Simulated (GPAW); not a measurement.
# BaTiO3: convergence and level of theory in optics

Aim: to see which settings the spectrum of BaTiO3 depends on, and what each costs.

Calculated with GPAW 26.7.0; DFT, PBE, plane-wave PAW (GPAW data sets), scalar-relativistic, RPA, optical limit.

## 1. The structure

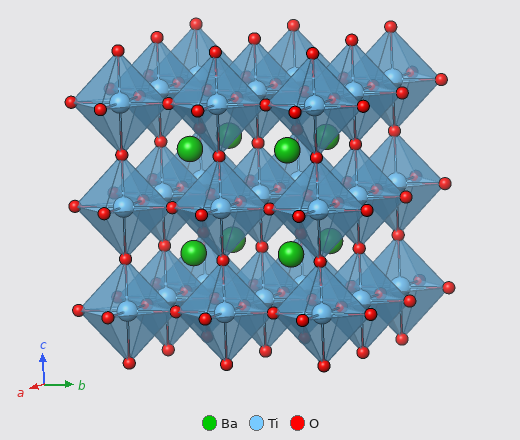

Start, viewed slightly off an axis; barium green, titanium blue, oxygen red. 2×2×2 cells are drawn. Some periodic images of atoms are drawn too.

## 2. Ground state

First the ground state: is it a metal or has it a gap?

This step: DFT, PBE, plane-wave PAW (GPAW data sets), scalar-relativistic, ground state (GPAW 26.7.0).

Contents of gs.py:

```python
from ase import Atoms
from ase.dft.bandgap import bandgap
from gpaw import GPAW, PW, FermiDirac

atoms = Atoms(['Ba', 'Ti', 'O', 'O', 'O'],
              cell=[[4.006000000000, 0.000000000000, 0.000000000000],
                    [0.000000000000, 4.006000000000, 0.000000000000],
                    [0.000000000000, 0.000000000000, 4.006000000000]],
              scaled_positions=[[0.500000000000, 0.500000000000, 0.500000000000],
                                [0.000000000000, 0.000000000000, 0.000000000000],
                                [0.000000000000, 0.000000000000, 0.500000000000],
                                [0.000000000000, 0.500000000000, 0.000000000000],
                                [0.500000000000, 0.000000000000, 0.000000000000]],
              pbc=[True, True, True])
atoms.calc = GPAW(mode=PW(500), xc='PBE', kpts={'size': (6, 6, 6), 'gamma': True},
                  occupations=FermiDirac(0.05), maxiter=150, txt='gs.txt')
print('energy (eV)', atoms.get_potential_energy())
print('Fermi level (eV)', atoms.calc.get_fermi_level())
print('valence electrons', atoms.calc.get_number_of_electrons())
print('gap (eV)', bandgap(atoms.calc, output=None)[0])
print('direct gap (eV)', bandgap(atoms.calc, direct=True, output=None)[0])
atoms.calc.write('gs.gpw')
```

On the command line:

```sh
> OMP_NUM_THREADS=1 python gs.py
```

Numbers of over 12 decimals in the logs are rounded to 6 here.

Output:

```text
__  _  _
 | _ |_)|_||  |
 |__||  | ||/\| - 26.7.0

Versions:
  Python: 3.12.14
  ASE:    3.29.0
  Numpy:  2.5.5
  Scipy:  1.18.1
  Libxc:  7.0.0

Input parameters:
  mode=PW(ecut=500.0),
  kpts=MonkhorstPack(size=(6, 6, 6), gamma=True),
  maxiter=150,
  occupations=Occupations(name='fermi-dirac', width=0.05, fixmagmom=False),
  xc=XC(name='PBE')

Diagonalizing LCAO Hamiltonian
Converting LCAO to pw mode
   .---------.
[...]
|         26 |        12.744 |     0.000 |
|         27 |        15.030 |     0.000 |

Gap: 1.781 eV
Transition (v -> c):
  (s=0, k=19, n=19, [0.50, 0.50, 0.50]) -> (s=0, k=0, n=20, [0.00, 0.00, 0.00])
Direct/indirect transitions are different
Direct gap: 1.916 eV
Transition at: (s=0, k=0, n=19, [0.00, 0.00, 0.00])

--- standard output ---
energy (eV) -38.190924
Fermi level (eV) 8.553735
valence electrons 40.0
gap (eV) 1.781388
direct gap (eV) 1.916472
[key lines of the parts left out:]
Converged in 10 steps
Free energy:     -38.190924
dipole moment: (-35.460440, -35.460440, -35.460440)  # |e|*Ang
```

The job ended after 16 s (1 thread of Arm Neoverse V2, shared host; peak memory 0.17 GiB).

Read-outs, printed or worked out from the files:

```
energy                 : -38.19 eV
Fermi energy           : 8.554 eV
gap on the k-mesh      : 1.781 eV
direct gap on the mesh : 1.916 eV
electrons              : 40
```

There is a gap, 1.78 eV on this mesh (points off the mesh can give less), so no carriers' term is needed.

## 3. Bands for the response

At the fixed density, many empty bands are solved on the mesh of the response, since the spectrum sums over them.

This step: DFT, PBE, plane-wave PAW (GPAW data sets), scalar-relativistic, bands at fixed density (GPAW 26.7.0).

Contents of nscf.py:

```python
from ase.dft.bandgap import bandgap
from gpaw import GPAW, FermiDirac

calc = GPAW('gs.gpw').fixed_density(kpts={'size': (8, 8, 8), 'gamma': True}, nbands=49, convergence={'bands': 43},
                                    occupations=FermiDirac(0.001), txt='nscf.txt')
print('gap (eV)', bandgap(calc, output=None)[0])
print('direct gap (eV)', bandgap(calc, direct=True, output=None)[0])
print('top band over the Fermi level (eV)', min(calc.get_eigenvalues(kpt=k)[42] for k in range(len(calc.get_ibz_k_points()))) - calc.get_fermi_level())
calc.write('full.gpw', mode='all')
```

On the command line:

```sh
> OMP_NUM_THREADS=1 python nscf.py
```

Output:

```text
Diagonalizing LCAO Hamiltonian
Converting LCAO to pw mode
convergence criteria:
- Maximum integral of absolute [eigenst]ate change: 4e-08 eV^2 / valence electron
maximum number of iterations: 150

SCF iterations
|iter     |      energy | eigst |  dens |
|iter:   1||             | +3.01 |       |
|iter:   2||             | +1.83 |       |
|iter:   3||             | +0.84 |       |
[...]
|iter:   9||             | -6.35 |       |
|iter:  10||             | -7.39 |       |
|iter:  11||             | -7.94c|       |
SCF steps: 11
  __  _  _
 | _ |_)|_||  |
 |__||  | ||/\| - 26.7.0

Versions:
  Python: 3.12.14
  ASE:    3.29.0
  Numpy:  2.5.5
  Scipy:  1.18.1
  Libxc:  7.0.0

Input parameters:
  mode=PW(ecut=500.0),
  convergence={'bands': 43},
  gpts=array([21, 21, 21]),
  kpts=MonkhorstPack(size=(8, 8, 8), gamma=True),
  maxiter=150,
  nbands=49,
  occupations=Occupations(name='fermi-dirac', width=0.001, fixmagmom=False),
  parallel={},
  xc=XC(name='PBE')

--- standard output ---
gap (eV) 1.781388
direct gap (eV) 1.916472
top band over the Fermi level (eV) 20.057683
```

Run time: 44 s. Hardware: 1 thread; peak memory 0.22 GiB.

## 4. Dielectric function, RPA

Transitions between filled and empty bands, summed over the zone, give the optical response, so mesh, band count and broadening shape it.

The induced potential is part of this response.

This step: DFT, PBE, plane-wave PAW (GPAW data sets), scalar-relativistic, RPA, optical limit (GPAW 26.7.0).

Contents of df.py:

```python
from gpaw.response.df import DielectricFunction

df = DielectricFunction('full.gpw', frequencies={'type': 'nonlinear', 'domega0': 0.03, 'omega2': 8},
                        ecut=60,
                        eta=0.15,
                        nbands=43,
                        txt='df.txt')
for direction in ['x']:
    df.get_dielectric_function(xc='RPA', direction=direction, filename=f'df_{direction}.csv')
```

On the command line:

```sh
> OMP_NUM_THREADS=1 python df.py
```

Output:

```text
Using integrator: PointIntegrator
NonLinearFrequencyDescriptor(from 0.000 to 80.325 eV, 520 points)
Nonperiodic BCs:  [False False False]
Using integrator: PointIntegrator
NonLinearFrequencyDescriptor(from 0.000 to 80.325 eV, 520 points)
Nonperiodic BCs:  [False False False]

Calculating chi0 body with:
    Ground state adapter containing:
    Number of spins: 1
    Number of kpoints: 512
    Number of irreducible kpoints: 35
    Number of completely occupied states: 20
    Number of partially occupied states: 20

    Linear response parametrization:
    q_c: [0.0, 0.0, 0.0]
[...]
Calculating chi0 optical extensions with:
    Ground state adapter containing:
    Number of spins: 1
    Number of kpoints: 512
    Number of irreducible kpoints: 35
    Number of completely occupied states: 20
    Number of partially occupied states: 20

    Linear response parametrization:
    Number of frequency points: 520
    Planewave cutoff: 60.0
    Number of bands: 43
    Number of planewaves: 81
    Broadening (eta): 0.15
Integrating chi0 head and wings.

Symmetries of q_c:
    Direct symmetries (Uq -> q): 48
    Indirect symmetries (TUq -> q): 0
In total 48 allowed symmetries.

35 groups of equivalent kpoints. 93.1640625% reduction.

Integral kind: spectral function wings
```

Wall time 11 s (1 thread); peak memory 0.43 GiB.

Numbers from this step:

| Item | Value |
| --- | --- |
| electronic dielectric constant ε∞, mean over x, y and z (by symmetry where fewer were run) | 6.035 |
| main peak of Im epsilon, first axis | 4.021 eV |
| centre of weight of the strongest loss peak in the window | 13.08 eV |

The Im ε, E ∥ x has structure finer than the step of the table below, so its rows give means over 1 eV, whole bins alone (the curve runs from 0 to 19.9 eV). Peaks (eV: height): 4.0: 7.22, 7.2: 4.59, 9.0: 4.54, 18.3: 1.79.

Values under the direct gap are tails of Lorentzian lines. Im ε, E ∥ x against photon energy; means over each step:

```
photon energy (eV)  Im ε, E ∥ x
                 1       0.0948
                 2        0.774
                 3         3.47
                 4         6.22
                 5         3.77
                 6         2.95
                 7         4.16
                 8         3.84
                 9         4.27
                10         3.71
                11         2.76
                12         1.85
                13        0.955
                14        0.813
                15         1.09
                16         1.18
                17         1.44
                18         1.60
                19         1.51
```

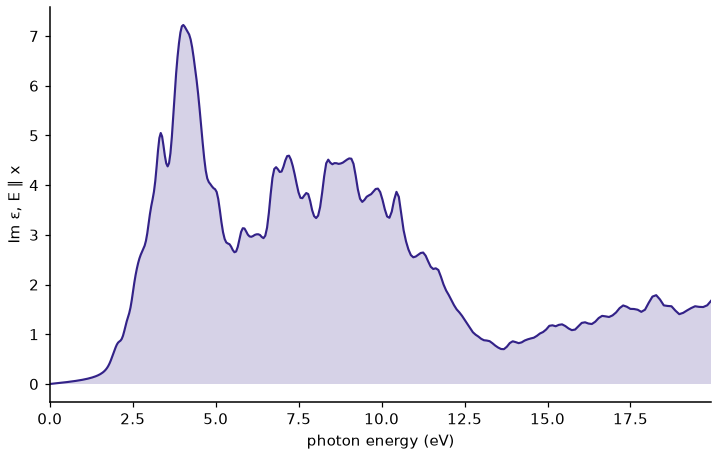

Im ε, E ∥ x, plotted against photon energy.

## 5. ALDA kernel

The adiabatic LDA kernel adds short-range exchange and correlation to the response; in crystals it binds no excitons.

This step: DFT, PBE, plane-wave PAW (GPAW data sets), scalar-relativistic, linear-response TDDFT with the ALDA kernel, optical limit (GPAW 26.7.0).

Changes to df.py since step 4:

```diff
@@ -8,2 +8,2 @@
 for direction in ['x']:
-    df.get_dielectric_function(xc='RPA', direction=direction, filename=f'df_{direction}.csv')
+    df.get_dielectric_function(xc='ALDA', direction=direction, filename=f'df_{direction}.csv')
```

On the command line:

```sh
> OMP_NUM_THREADS=1 python df.py
```

Output:

```text
Using integrator: PointIntegrator
NonLinearFrequencyDescriptor(from 0.000 to 80.325 eV, 520 points)
Nonperiodic BCs:  [False False False]
Using integrator: PointIntegrator
NonLinearFrequencyDescriptor(from 0.000 to 80.325 eV, 520 points)
Nonperiodic BCs:  [False False False]

Calculating chi0 body with:
    Ground state adapter containing:
    Number of spins: 1
    Number of kpoints: 512
    Number of irreducible kpoints: 35
    Number of completely occupied states: 20
    Number of partially occupied states: 20

    Linear response parametrization:
    q_c: [0.0, 0.0, 0.0]
[...]
Calculating chi0 optical extensions with:
    Ground state adapter containing:
    Number of spins: 1
    Number of kpoints: 512
    Number of irreducible kpoints: 35
    Number of completely occupied states: 20
    Number of partially occupied states: 20

    Linear response parametrization:
    Number of frequency points: 520
    Planewave cutoff: 60.0
    Number of bands: 43
    Number of planewaves: 81
    Broadening (eta): 0.15
Integrating chi0 head and wings.

Symmetries of q_c:
    Direct symmetries (Uq -> q): 48
    Indirect symmetries (TUq -> q): 0
In total 48 allowed symmetries.

35 groups of equivalent kpoints. 93.1640625% reduction.

Integral kind: spectral function wings
```

It took 14 s on 1 thread; peak memory 0.96 GiB.

Numbers from this step:

* electronic dielectric constant ε∞, mean over x, y and z (by symmetry where fewer were run): 6.130
* main peak of Im epsilon, first axis: 4.013 eV
* centre of weight of the strongest loss peak in the window: 12.95 eV

The Im ε has structure finer than the step of the table below, so its rows give means over 1 eV, whole bins alone (the curve runs from 0 to 19.9 eV). Peaks (eV: height): base run 4.0: 7.22, 7.2: 4.59, 9.0: 4.54, 18.3: 1.79; ALDA kernel 4.0: 7.41, 7.2: 4.66, 8.4: 4.66.

The runs together. The Im ε by photon energy; means over each step:

```
photon energy (eV)  base run  ALDA kernel
                 1    0.0948       0.0967
                 2     0.774        0.789
                 3      3.47         3.55
                 4      6.22         6.37
                 5      3.77         3.78
                 6      2.95         2.96
                 7      4.16         4.24
                 8      3.84         3.97
                 9      4.27         4.32
                10      3.71         3.74
                11      2.76         2.71
                12      1.85         1.77
                13     0.955        0.947
                14     0.813        0.842
                15      1.09         1.14
                16      1.18         1.33
                17      1.44         1.62
                18      1.60         1.75
                19      1.51         1.76
```

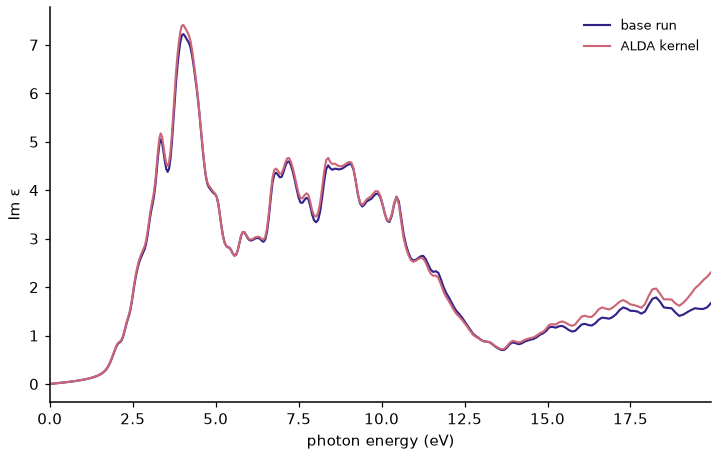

Im ε against photon energy.

ε∞ goes from 6.04 to 6.13, the main peak hardly moves (4.021 to 4.013 eV) and the centre of weight of the strongest loss peak goes from 13.1 to 13.0 eV, at about the same cost with the bands' step included (this step alone took 14 s, against 11 s).

## 6. Outcome

```
electronic dielectric constant ε∞, mean over x, y and z (by symmetry where fewer were run) (RPA) : 6.04
main peak of Im epsilon, first axis                                                              : 4.02 eV
centre of weight of the strongest loss peak in the window, first axis                            : 13.1 eV
```

What this shows: ε∞ moves in “ALDA kernel” (+2 %). On the mesh the gap is 1.78 eV and the least direct gap 1.92 eV, so on this mesh the band edges lie at different points. In the base spectrum excitons and phonon-assisted transitions are missing; PBE gaps are as a rule too small, which pulls the onset down and ε∞ up. Spin-orbit coupling is left out although heavy atoms are present. The sum runs over mesh points, so small or evenly spaced maxima can still be ripples of the mesh. The curves end at 20 eV, about where the summed bands run out. In this version of GPAW the matrix elements of the optical limit are incomplete, which can lower ε − 1 by up to a tenth where first-row anions or d states rule, and shift it by more in d metals.

[Machine, clock and banner lines and Python warnings are left out of the logs.]

[Logs are printed without paths, hosts, clocks, repeated set-up lines and the standing remarks that a program may print on its own settings, such as how far it seeks lower states.]

[Hosts, paths, dates, database ids (printed as entryN), source tags and the programs' standing remarks are cut or masked in the printed files.]
